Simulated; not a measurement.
# Li_i (8-fold void) (+1) in a 104-atom cell of Li9S3N (Pm-3m), part 2 of 2

Aim: the structure, spin and electronic states of Li_i (8-fold void) in Li9S3N (Pm-3m) with charge +1. The model is a cell of 104 host atoms with 1 Li put in.

Plane-wave PAW DFT, PBEsol; relaxation and single points of a defect supercell at fixed charge in a uniform background.

So far: Set-up; Geometry, PBEsol.

### 3. Levels and charges at this geometry

Level of this step: plane-wave PAW DFT, PBEsol; single point of a charged defect supercell on the structure relaxed with PBEsol.

The relaxed structure is kept and the sampling changed to a 2×2×2 shifted mesh. This run also reports how far each state near the gap is spread.

The sampling is now a 2×2×2 shifted mesh.

qp1.point/input.yaml reads:

```yaml
crystal:
  checkpoint: "../qp1.relax.run"
  host: checkpoint
total_charge: 1
basis:
  ecutwfc: 420
  xc_grid: 2
hamiltonian:
  xc: pbesol
kpoints:
  mp_grid: { grid: [2, 2, 2], shift: [0.5, 0.5, 0.5] }
scf:
  occupations: { method: fermi_dirac, width: 0.01 }
  max_iter: 60
output:
  forces: true
  eigenvalues: true
  charged_corrections:
    epsilon: 4.54
    static_epsilon: 11.18
    defect_position: [0.0, 0.0, 0.25]
  eigenstates: { localisation: true }
  populations: true
  band_densities: [{ bands: [v1, v1] }, { bands: [c1, c1] }]
  write_density: true
  write_potential: true
  volumetric_format: npy
checkpoint:
  read: "../qp1.relax.run"
  write: "../qp1.point.run"
  compress: false
  write_wavefunctions: false
  write_every: 100000
```

Launch:

```sh
$ dft run input.yaml --threads 4 --pin off --max-ram 7536MiB --backend cpu --events-out ev --progress --plain --runs-dir out
```

Numbers of over 12 decimals in the logs are rounded to 6 here.

Log:

```text
[...]
crystal.checkpoint: the structure is that of <dir>, a `relax` run, at its step 4: its result, under pbesol at a charge of 1 e; 105 atoms read, 0 with a starting moment; crystal.structure_sha256 for this input is
[...]
Crystal: 105 atoms, lattice volume = 1298.402 Å³
Basis set: ecut = 420 eV, 25413 PW (Γ), exchange–correlation on 150×150×150 points (8 copies of the dense FFT grid, shifted against one another)
Bands: 306, of which v1, the nominal top of the filled ones, is band 201 counted from 1 (200 counted from 0)
Symmetry: 1 space group operations
[...]
k-points: 4 of 8 (time reversal used)
[...]
Stability of the state it starts from, as read at its close in the unpolarized treatment: not read negative (Ritz values of 1 − χ₀K, real part plus size of imaginary part, from 1.1 to 1.9, by its mixing steps under no symmetry)
[...]
iter 1 solved again at ethr=2.66e-7 eV; its pass at ethr=3.10e-3 eV (dr2=1.07e-3 eV) is discarded
[...]
SCF iter   6: F=-39200.002481 eV  HF=-39200.002481 eV  |F-HF|=4.00e-10  |Δ(HF+E_count)|=   4.66e-9  Δρ=2.40e-7  dr2=9.58e-10  ethr=1.57e-12  ⟨swp⟩=4.0  Hψ=4832  notcnv=0
SCF 1 converged in 6 iterations: F = -39200.002481 eV  dr2 = 9.58e-10
[...]
SCF converged after 6 iterations
Free energy (F): -39200.002481 eV
[...]
Internal energy: -39200.002481 eV  (E = F + TS)
E sigma→0 (E₀):  -39200.002481 eV
Fermi energy:    5.170577 eV
[...]
--- Forces (eV/Å), atoms counted from 1 ---
  atom   1  Li    -0.00394985    -0.00594693    -0.00758244
  atom   2  Li    -0.00286070    -0.00248556    -0.00780285
  [... 6 atoms left out ...]
  atom   9  Li     0.00411874     0.00516030     0.00940677
  [... 1 atom left out ...]
  atom  11  S      0.00202913    -0.00112013     0.00020557
  [... 18 atoms left out ...]
  atom  30  Li     0.00659324     0.00486352     0.00772316
  [... 3 atoms left out ...]
  atom  34  Li    -0.00555059    -0.00604814    -0.00951213
  [... 18 atoms left out ...]
  atom  53  Li    -0.00637732    -0.00574894    -0.00969489
  [... 3 atoms left out ...]
  atom  57  Li     0.00468228     0.00615498     0.00697707
  [... 23 atoms left out ...]
  atom  81  Li     0.00383704     0.00249193     0.01040085
  [... 2 atoms left out ...]
  atom  84  Li    -0.00261339    -0.00404421    -0.00774375
  [... 20 atoms left out ...]
  atom 105  Li    -0.00049814     0.00037303    -0.00035204
  max |Σ_I F_I| component: 2.24e-6 eV/Å
--- Charged-cell corrections in eV (Makov–Payne, q = +1.000 e, ε = 4.540 of the electrons, 11.180 with the ions) ---
[...]
E_corr1          = +0.412447  (monopole, q²α_M/2εL)
  F Makov-Payne    = n/a  (the rows are of the electrons' constant alone; dft place-levels tells what screens the charge)
[...]
--- Band table (eV) ---
[...]
[... further k-points left out ...]
--- Löwdin populations: 105 sites ---
  site symbol       q [e]
     0     Li      2.3601
     1     Li      2.3641
  [... 6 atoms left out ...]
     8     Li      2.3641
  [... 1 atom left out ...]
    10      S      7.0715
  [... 18 atoms left out ...]
    29     Li      2.3639
  [... 3 atoms left out ...]
    33     Li      2.3639
  [... 18 atoms left out ...]
    52     Li      2.3639
  [... 3 atoms left out ...]
    56     Li      2.3639
  [... 23 atoms left out ...]
    80     Li      2.3641
  [... 2 atoms left out ...]
    83     Li      2.3640
  [... 20 atoms left out ...]
   104     Li      2.3744
  spilling = 0.015810 (of n_electrons = 402.000000)
--- Band densities, each state counted as filled ---
  window                                       electrons  max residual (eV)  cut levels
  bands: [v1, v1]                               2.000000            6.8e-10           0
  bands: [c1, c1]                               2.000000             3.2e-6           0
```

Elapsed: 3.7 min, on 4 threads of Arm Neoverse V1, shared host; peak memory 5.3 GiB; 14 min of CPU time.

Under PBEsol at a 2×2×2 shifted mesh the largest force component on this structure is 0.01 eV/Å.

From eigenstates.tsv, first k-point; energies on the run's zero. The participation number counts the atoms that a state is spread over, of 105; bands count from 0.

| spin | band | energy (eV) | occupation | participation | largest share on | share |
| --- | --- | --- | --- | --- | --- | --- |
| both | 195 | 3.544 | 2.00 | 15.1 | N39 | 0.13 |
| both | 196 | 3.555 | 2.00 | 17.7 | N91 | 0.13 |
| both | 197 | 3.606 | 2.00 | 15.4 | N104 | 0.14 |
| both | 198 | 3.617 | 2.00 | 12.1 | N91 | 0.18 |
| both | 199 | 3.674 | 2.00 | 22.1 | N78 | 0.09 |
| both | 200 | 3.679 | 2.00 | 20.5 | N104 | 0.11 |
| both | 201 | 6.658 | 0.00 | 89.9 | Li30 | 0.02 |
| both | 202 | 6.678 | 0.00 | 88.9 | Li105 | 0.02 |
| both | 203 | 7.094 | 0.00 | 57.0 | Li33 | 0.04 |
| both | 204 | 7.487 | 0.00 | 86.0 | Li22 | 0.02 |
| both | 205 | 7.530 | 0.00 | 98.4 | Li2 | 0.01 |

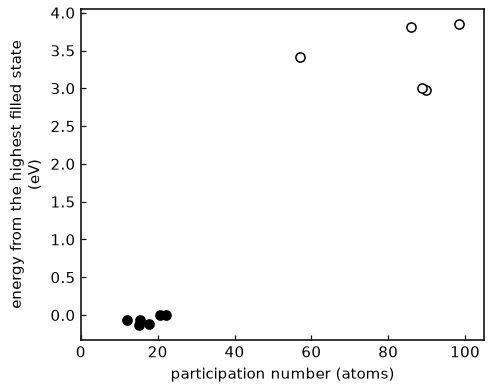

States next to the filling edge at the first k-point: energy against spread. Filled marks are occupied, open marks empty.

Under PBEsol at the first k-point of a 2×2×2 shifted mesh, the highest filled state is spread over 21 of 105 atoms, and the lowest empty one, 2.98 eV above it, is spread over 90 of 105 atoms.

Valence electrons by atom (Löwdin), nearest atoms first, with the excess over far atoms of the same element, which can also hold differences between inequivalent host sites (the log counts sites from 0):

| atom | distance from the centre (Å) | electrons | excess |
| --- | --- | --- | --- |
| Li105 | 0.00 | 2.374 | 0.014 |
| Li9 | 2.42 | 2.364 | 0.003 |
| Li2 | 2.43 | 2.364 | 0.003 |
| Li53 | 2.43 | 2.364 | 0.003 |
| Li34 | 2.43 | 2.364 | 0.003 |
| Li81 | 2.43 | 2.364 | 0.003 |
| Li57 | 2.43 | 2.364 | 0.003 |
| Li30 | 2.43 | 2.364 | 0.003 |

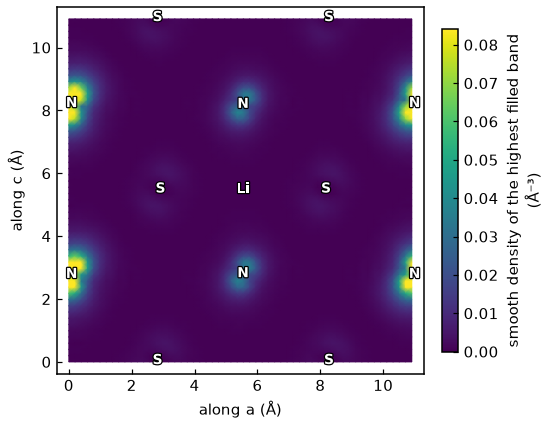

Smooth density of the highest filled band in the ac plane at fractional y = 0.000, through the centre, with atoms of S and N and Li within 0.45 Å of it.

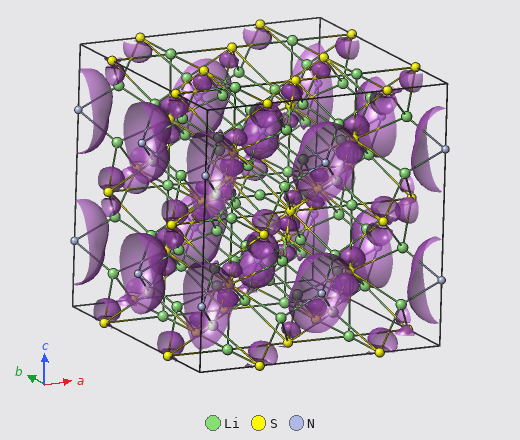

Surface of smooth density of the highest filled band = 0.0033 Å⁻³, which holds about 70 % of the integral of its size.

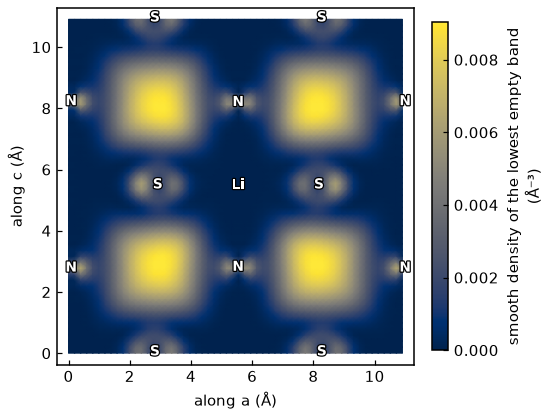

Smooth density of the lowest empty band in the ac plane at fractional y = 0.000, through the centre, with atoms of S and N and Li within 0.45 Å of it.

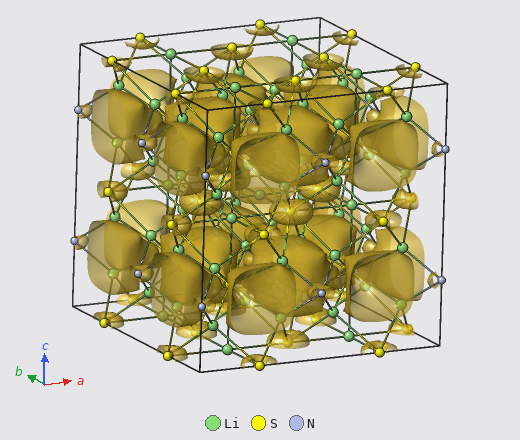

Surface of smooth density of the lowest empty band = 0.0025 Å⁻³, which holds about 70 % of the integral of its size.

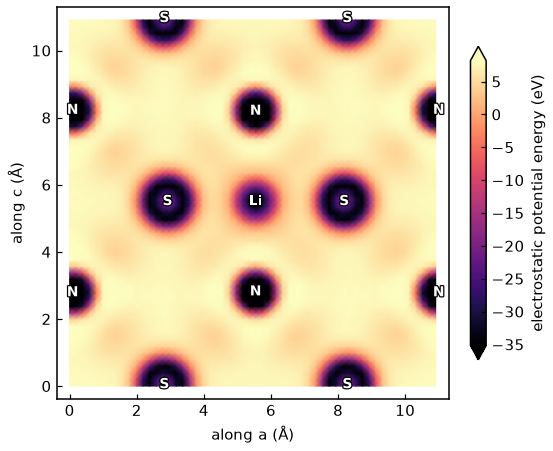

Electrostatic potential energy in the ac plane at fractional y = 0.000, through the centre, with atoms of S and N and Li within 0.45 Å of it. With pseudopotentials it is smooth inside the atoms' cores, unlike the true potential.

From the caveats of place-levels on the PBEsol run of this state at a 2×2×2 shifted mesh, each cut to its opening words:

- charge +1: it parts from the run at its places by a charge that spreads by about 5.3 Å along one vector (1.9 Å or more is wide), by its potential at epsilon 4.54, taken [...]
- charge +1: its displacements don't fall off away from the defect: farther atoms stand 0.015 Å off the host's places

### 4. Summary of results

| Quantity | Value |
| --- | --- |
| charge | +1 |
| total moment | none, the run has no spin polarisation |
| energy gained in the first finished relaxation of this state as set up | 1.43 eV, from the start as set up |
| largest displacement from the places given at the start | 0.16 Å |
| neighbours of Li105 | Li 2.43, Li 2.43, Li 2.43, Li 2.43, Li 2.43, Li 2.43, Li 2.43, Li 2.43 Å |
| highest filled state at the first k-point | spread over 21 of 105 atoms |
| lowest empty state at the first k-point | 2.98 eV above it, spread over 90 of 105 atoms |

In words: At charge +1 the cell relaxes by 1.43 eV from its start (a figure that depends in part on that start) in its first finished relaxation; after the last one (PBEsol) atoms stand up to 0.16 Å from the places given at the start; at the first k-point the highest filled state is spread over 21 of 105 atoms and the lowest empty one lies 2.98 eV above it. place-levels (PBEsol) holds charge +1 at 0 μB, and puts (+1/0) at 2.44 eV (with band filling) above the valence top, with a gap of 2.37 eV. The energy fell by 1.433 eV from the randomly displaced start; against the sites as typed, Li53 ends farthest off, by 0.16 Å, once the mean shift is taken out. Against a neutral run at the same places, place-levels reads the difference in charge as wide (5.27 Å where it is widest against the cell, wide from 1.89 Å); the carrier so read can be that of either run. Keep in mind: PBEsol makes the gap too small and tends to spread out bound carriers.

[Logs are printed without paths, hosts, clocks, repeated set-up lines and the standing remarks that a program may print on its own settings, such as how far it seeks lower states.]

[Hosts, paths, dates, database ids (printed as entryN), source tags and the programs' standing remarks are cut or masked in the printed files.]

[A defect's name tells the site on which it was built; relaxed atoms can leave that site.]

[For some hosts the program warned that the k-mesh of the response run may be too coarse for force constants and the static dielectric constant; such warnings are not shown here.]
